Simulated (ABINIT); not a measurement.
# In₃Se: geometry relaxation (part 1 of 2)

System: In₃Se (Pm-3m, 4 atoms in the cell).
Method: Kohn-Sham DFT of a periodic cell, PBE with D2, unnamed-code PAW PBE default generated set, frozen core, no spin polarisation (ABINIT 10.8.3).

The structure derives from a Materials Project entry.

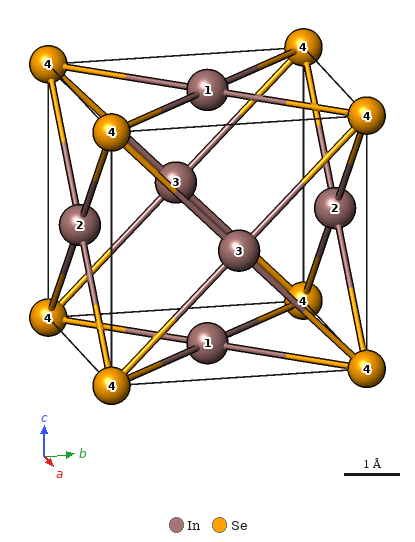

Figure 1. The input geometry (ball-and-stick view of the cell of the calculation, seen slightly off an axis; atoms are numbered from 1 in the order of the input). An atom can appear more than once, as a periodic image.

Input file:
```
pp_dirpath "./"
pseudos "In.GGA_PBE-dft.xml, Se.GGA_PBE-dft.xml"

acell 4.803758 4.803758 4.803758 Angstrom
rprim
     1.0000000000     0.0000000000     0.0000000000
     0.0000000000     1.0000000000     0.0000000000
     0.0000000000     0.0000000000     1.0000000000
ntypat 2
znucl 49 34
natom 4
typat 1 1 1 2
chkprim 0
chksymtnons 0
tolsym 1.0e-6
xred
            1/2            1/2            0.0
            1/2            0.0            1/2
            0.0            1/2            1/2
            0.0            0.0            0.0

ecut 15.4
pawecutdg 30.8
pawxcdev 0
ecutsm 0.5

kptopt 1
ngkpt 4 4 4
nshiftk 1
shiftk 0.0 0.0 0.0

ixc 11
vdw_xc 5

nband 33
occopt 3
tsmear 0.05 eV

nstep 80
tolvrs 1.0e-10

iomode 3
prteig 0
prtebands 0
prtwf 0
prtden 0

ionmov 2
optcell 2
ntime 50
tolmxf 2.0e-5
dilatmx 1.08
```

Hardware: 1 thread of Arm Neoverse V1, 112 GiB of memory available, shared host.

Run as:
```bash
abinit run.abi > log 2>&1
```

Log:
```
.Version 10.8.3 of ABINIT
 Symmetries : space group Pm -3 m (#221); Bravais cP (primitive cubic)
================================================================================
 Values of the parameters that define the memory need of the present run
     intxc =       0    ionmov =       2      iscf =      17    lmnmax =      32
     lnmax =       8     mgfft =      36  mpssoang =       4    mqgrid =    3001
     natom =       4  nloc_mem =       2    nspden =       1   nspinor =       1
    nsppol =       1      nsym =      48    n1xccc =       1    ntypat =       2
    occopt =       3   xclevel =       2
       mpw =        2722          nfft =       46656          nkpt =          10
 PAW method is used; the additional fine FFT grid is defined by:
   mgfftf=        50    nfftf =    125000
================================================================================
================================================================================

--------------------------------------------------------------------------------
------------- Echo of variables that govern the present computation ------------
--------------------------------------------------------------------------------
 -outvars: echo values of preprocessed input variables --------
            acell      9.0777869951E+00  9.0777869951E+00  9.0777869951E+00 Bohr
              amu      1.14820000E+02  7.89600000E+01
          chkprim           0
      chksymtnons           0
          dilatmx      1.08000000E+00
             ecut      1.54000000E+01 Hartree
           ecutsm      5.00000000E-01 Hartree
           ionmov           2
              ixc          11
         kptrlatt        4    0    0      0    4    0      0    0    4
          kptrlen      3.63111480E+01
            natom           4
            nband          33
            ngfft          36      36      36
          ngfftdg          50      50      50
             nkpt          10
            nstep          80
             nsym          48
            ntime          50
           ntypat           2
           occopt           3
          optcell           2
        pawecutdg      3.08000000E+01 Hartree
         pawxcdev           0
           prtden           0
        prtebands           0
           prteig           0
            prtwf           0
          spgroup         221
           tolmxf      2.00000000E-05
           tolsym      1.00000000E-06
           tolvrs      1.00000000E-10
           tsmear      1.83746611E-03 Hartree
            typat      1  1  1  2
           useylm           1
           vdw_xc           5
           xangst      2.4018790000E+00  2.4018790000E+00  0.0000000000E+00
                       2.4018790000E+00  0.0000000000E+00  2.4018790000E+00
                       0.0000000000E+00  2.4018790000E+00  2.4018790000E+00
                       0.0000000000E+00  0.0000000000E+00  0.0000000000E+00
            xcart      4.5388934976E+00  4.5388934976E+00  0.0000000000E+00
                       4.5388934976E+00  0.0000000000E+00  4.5388934976E+00
                       0.0000000000E+00  4.5388934976E+00  4.5388934976E+00
                       0.0000000000E+00  0.0000000000E+00  0.0000000000E+00
             xred      5.0000000000E-01  5.0000000000E-01  0.0000000000E+00
                       5.0000000000E-01  0.0000000000E+00  5.0000000000E-01
                       0.0000000000E+00  5.0000000000E-01  5.0000000000E-01
                       0.0000000000E+00  0.0000000000E+00  0.0000000000E+00
            znucl       49.00000   34.00000

================================================================================

 chkinp: Checking input parameters for consistency.

================================================================================
== DATASET  1 ==================================================================

--- !DatasetInfo
iteration_state: {dtset: 1, }
dimensions: {natom: 4, nkpt: 10, mband: 33, nsppol: 1, nspinor: 1, nspden: 1, mpw: 2722, }
cutoff_energies: {ecut:  15.4, pawecutdg:  30.8, }
electrons: {nelect:   5.50000000E+01, charge:   0.00000000E+00, occopt:   3.00000000E+00, tsmear:   1.83746611E-03, }
meta: {optdriver: 0, ionmov: 2, optcell: 2, iscf: 17, paral_kgb: 0, }
...

 Exchange-correlation functional for the present dataset will be:
  GGA: Perdew-Burke-Ernzerhof functional - ixc=11
  J.P.Perdew, K.Burke, M.Ernzerhof, PRL 77, 3865 (1996)

 Real(R)+Recip(G) space primitive vectors, cartesian coordinates (Bohr,Bohr^-1):
 R(1)=  9.0777870  0.0000000  0.0000000  G(1)=  0.1101590  0.0000000  0.0000000
 R(2)=  0.0000000  9.0777870  0.0000000  G(2)=  0.0000000  0.1101590  0.0000000
 R(3)=  0.0000000  0.0000000  9.0777870  G(3)=  0.0000000  0.0000000  0.1101590
 Unit cell volume ucvol=  7.4806608E+02 bohr^3
 Angles (23,13,12)=  9.00000000E+01  9.00000000E+01  9.00000000E+01 degrees

 Coarse grid specifications (used for wave-functions):

 getcut: wavevector=  0.0000  0.0000  0.0000  ngfft=  36  36  36
         ecut(hartree)=     17.963   => boxcut(ratio)=   2.07861

 Fine grid specifications (used for densities):

 getcut: wavevector=  0.0000  0.0000  0.0000  ngfft=  50  50  50
         ecut(hartree)=     35.925   => boxcut(ratio)=   2.04139

--- Pseudopotential description ------------------------------------------------
- pspini: atom type   1  psp file is ./In.GGA_PBE-dft.xml
 Pseudopotential format is: paw10
 basis_size (lnmax)=  8 (lmn_size= 32), orbitals=   0   0   1   1   2   2   3   3
 Spheres core radius: rc_sph= 2.63805767
 Shapefunction is NUMERIC type: directly read from atomic data file
 Radius for shape functions =  2.63805767
 Compensation charge density is not taken into account in XC energy/potential

- pspini: atom type   2  psp file is ./Se.GGA_PBE-dft.xml
 Pseudopotential format is: paw10
 basis_size (lnmax)=  8 (lmn_size= 30), orbitals=   0   0   1   1   2   2   2   3
 Spheres core radius: rc_sph= 2.63805767
 Shapefunction is NUMERIC type: directly read from atomic data file
 Radius for shape functions =  2.63805767
 Compensation charge density is not taken into account in XC energy/potential

   7.69351685E+03                                ecore*ucvol(ha*bohr**3)
--------------------------------------------------------------------------------

================================================================================

=== [ionmov= 2] Broyden-Fletcher-Goldfarb-Shanno method (forces)
================================================================================

--- Iteration: ( 1/50) Internal Cycle: (1/1)
--------------------------------------------------------------------------------

---SELF-CONSISTENT-FIELD CONVERGENCE--------------------------------------------

--- !BeginCycle
iteration_state: {dtset: 1, itime: 1, icycle: 1, }
solver: {iscf: 17, nstep: 80, nline: 4, wfoptalg: 10, }
tolerances: {tolvrs: 1.00E-10, }
...

     iter   Etot(hartree)      deltaE(h)  residm     nres2
 ETOT  1  -302.44411906103    -3.024E+02 1.269E+02 1.481E+01
 ETOT  2  -308.30211085970    -5.858E+00 3.933E-01 8.740E+00
 ETOT  3  -308.28335175134     1.876E-02 1.794E-01 2.874E+00
 ETOT  4  -308.27323265338     1.012E-02 3.090E-02 6.155E-01
 ETOT  5  -308.27105406788     2.179E-03 2.522E-02 3.098E-01
 ETOT  6  -308.26958576251     1.468E-03 9.931E-03 3.253E-02
 ETOT  7  -308.26938786341     1.979E-04 6.429E-03 8.777E-04
 ETOT  8  -308.26939496488    -7.101E-06 1.973E-03 4.763E-04
 ETOT  9  -308.26939230892     2.656E-06 4.604E-03 7.022E-05
 ETOT 10  -308.26939227801     3.092E-08 6.830E-03 1.790E-05
 ETOT 11  -308.26939218698     9.103E-08 1.395E-02 4.316E-07
 ETOT 12  -308.26939219105    -4.075E-09 8.891E-03 2.870E-08
 ETOT 13  -308.26939219094     1.164E-10 5.953E-03 5.928E-10
 ETOT 14  -308.26939219094    -7.446E-12 2.747E-03 4.176E-10
 ETOT 15  -308.26939219094    -1.251E-12 1.317E-03 5.071E-12

 At SCF step   15       nres2   =  5.07E-12 < tolvrs=  1.00E-10 =>converged.

 Cartesian components of stress tensor (hartree/bohr^3)
  sigma(1 1)= -2.63341047E-05  sigma(3 2)=  0.00000000E+00
  sigma(2 2)= -2.63341047E-05  sigma(3 1)=  0.00000000E+00
  sigma(3 3)= -2.63341047E-05  sigma(2 1)=  0.00000000E+00

--- !ResultsGS
iteration_state: {dtset: 1, itime: 1, icycle: 1, }
comment   : Summary of ground state results
lattice_vectors:
- [  9.0777870,   0.0000000,   0.0000000, ]
- [  0.0000000,   9.0777870,   0.0000000, ]
- [  0.0000000,   0.0000000,   9.0777870, ]
lattice_lengths: [   9.07779,    9.07779,    9.07779, ]
lattice_angles: [ 90.000,  90.000,  90.000, ] # degrees, (23, 13, 12)
lattice_volume:   7.4806608E+02
convergence: {deltae: -1.251E-12, res2:  5.071E-12, residm:  1.317E-03, diffor: null, }
etotal    :  -3.08269392E+02
entropy   :   0.00000000E+00
fermie    :   1.44154976E-01
cartesian_stress_tensor: # hartree/bohr^3
- [ -2.63341047E-05,   0.00000000E+00,   0.00000000E+00, ]
- [  0.00000000E+00,  -2.63341047E-05,   0.00000000E+00, ]
- [  0.00000000E+00,   0.00000000E+00,  -2.63341047E-05, ]
pressure_GPa:   7.7478E-01
xred      :
- [  5.0000E-01,   5.0000E-01,   0.0000E+00, In]
- [  5.0000E-01,   0.0000E+00,   5.0000E-01, In]
- [  0.0000E+00,   5.0000E-01,   5.0000E-01, In]
- [  0.0000E+00,   0.0000E+00,   0.0000E+00, Se]
cartesian_forces: # hartree/bohr
- [ -0.00000000E+00,  -0.00000000E+00,  -0.00000000E+00, ]
- [ -0.00000000E+00,  -0.00000000E+00,  -0.00000000E+00, ]
- [ -0.00000000E+00,  -0.00000000E+00,  -0.00000000E+00, ]
- [ -0.00000000E+00,  -0.00000000E+00,  -0.00000000E+00, ]
force_length_stats: {min:   0.00000000E+00, max:   0.00000000E+00, mean:   0.00000000E+00, }
...

 Integrated electronic density in atomic spheres:
 ------------------------------------------------
 Atom  Sphere_radius  Integrated_density
    1        2.63806         11.31997835
    2        2.63806         11.31997835
    3        2.63806         11.31997835
    4        2.63806         14.94809768

---OUTPUT-----------------------------------------------------------------------

 Cartesian coordinates (xcart) [bohr]
  4.53889349756926E+00  4.53889349756926E+00  0.00000000000000E+00
  4.53889349756926E+00  0.00000000000000E+00  4.53889349756926E+00
  0.00000000000000E+00  4.53889349756926E+00  4.53889349756926E+00
  0.00000000000000E+00  0.00000000000000E+00  0.00000000000000E+00
 Reduced coordinates (xred)
  5.00000000000000E-01  5.00000000000000E-01  0.00000000000000E+00
  5.00000000000000E-01  0.00000000000000E+00  5.00000000000000E-01
  0.00000000000000E+00  5.00000000000000E-01  5.00000000000000E-01
  0.00000000000000E+00  0.00000000000000E+00  0.00000000000000E+00
 Cartesian forces (fcart) [Ha/bohr]; max,rms= 0.00000E+00 0.00000E+00 (free atoms)
 -0.00000000000000E+00 -0.00000000000000E+00 -0.00000000000000E+00
 -0.00000000000000E+00 -0.00000000000000E+00 -0.00000000000000E+00
 -0.00000000000000E+00 -0.00000000000000E+00 -0.00000000000000E+00
 -0.00000000000000E+00 -0.00000000000000E+00 -0.00000000000000E+00
 Gradient of E wrt nuclear positions in reduced coordinates (gred)
  0.00000000000000E+00  0.00000000000000E+00  0.00000000000000E+00
  0.00000000000000E+00  0.00000000000000E+00  0.00000000000000E+00
  0.00000000000000E+00  0.00000000000000E+00  0.00000000000000E+00
  0.00000000000000E+00  0.00000000000000E+00  0.00000000000000E+00
 Scale of Primitive Cell (acell) [bohr]
  9.07778699513852E+00  9.07778699513852E+00  9.07778699513852E+00
 Real space primitive translations (rprimd) [bohr]
  9.07778699513852E+00  0.00000000000000E+00  0.00000000000000E+00
  0.00000000000000E+00  9.07778699513852E+00  0.00000000000000E+00
  0.00000000000000E+00  0.00000000000000E+00  9.07778699513852E+00
 Unitary Cell Volume (ucvol) [Bohr^3]=  7.48066082542044E+02
 Angles (23,13,12)= [degrees]
  9.00000000000000E+01  9.00000000000000E+01  9.00000000000000E+01
 Lengths [Bohr]
  9.07778699513852E+00  9.07778699513852E+00  9.07778699513852E+00
 Stress tensor in cartesian coordinates (strten) [Ha/bohr^3]
 -2.63341046751117E-05  0.00000000000000E+00  0.00000000000000E+00
  0.00000000000000E+00 -2.63341046751082E-05  0.00000000000000E+00
  0.00000000000000E+00  0.00000000000000E+00 -2.63341046751134E-05
 Total energy (etotal) [Ha]= -3.08269392190944E+02

--- Iteration: ( 2/50) Internal Cycle: (1/1)
--------------------------------------------------------------------------------

---SELF-CONSISTENT-FIELD CONVERGENCE--------------------------------------------

--- !BeginCycle
iteration_state: {dtset: 1, itime: 2, icycle: 1, }
solver: {iscf: 17, nstep: 80, nline: 4, wfoptalg: 10, }
tolerances: {tolvrs: 1.00E-10, }
...

     iter   Etot(hartree)      deltaE(h)  residm     nres2
 ETOT  1  -308.26982760941    -3.083E+02 1.266E-03 4.599E-02
 ETOT  2  -308.26947802814     3.496E-04 9.168E-04 4.712E-03
 ETOT  3  -308.26943852833     3.950E-05 3.949E-04 6.401E-04
 ETOT  4  -308.26943609902     2.429E-06 7.063E-04 2.413E-05
 ETOT  5  -308.26943506342     1.036E-06 2.922E-04 6.643E-06
 ETOT  6  -308.26943504874     1.468E-08 5.244E-04 1.057E-06
 ETOT  7  -308.26943504755     1.193E-09 2.132E-04 1.152E-07
 ETOT  8  -308.26943504773    -1.865E-10 3.776E-04 4.697E-08
 ETOT  9  -308.26943504743     2.968E-10 1.511E-04 4.036E-09
 ETOT 10  -308.26943504736     7.446E-11 2.655E-04 1.297E-09
 ETOT 11  -308.26943504736     2.444E-12 1.052E-04 3.558E-11

 At SCF step   11       nres2   =  3.56E-11 < tolvrs=  1.00E-10 =>converged.

 Cartesian components of stress tensor (hartree/bohr^3)
  sigma(1 1)= -2.20087776E-05  sigma(3 2)=  0.00000000E+00
  sigma(2 2)= -2.20087776E-05  sigma(3 1)=  0.00000000E+00
  sigma(3 3)= -2.20087776E-05  sigma(2 1)=  0.00000000E+00
```

The PBE+D2 cell relaxation behind this (4 atoms in its input) took 3.6 min of wall time on one thread of Arm Neoverse V1. The machine was shared with other jobs.
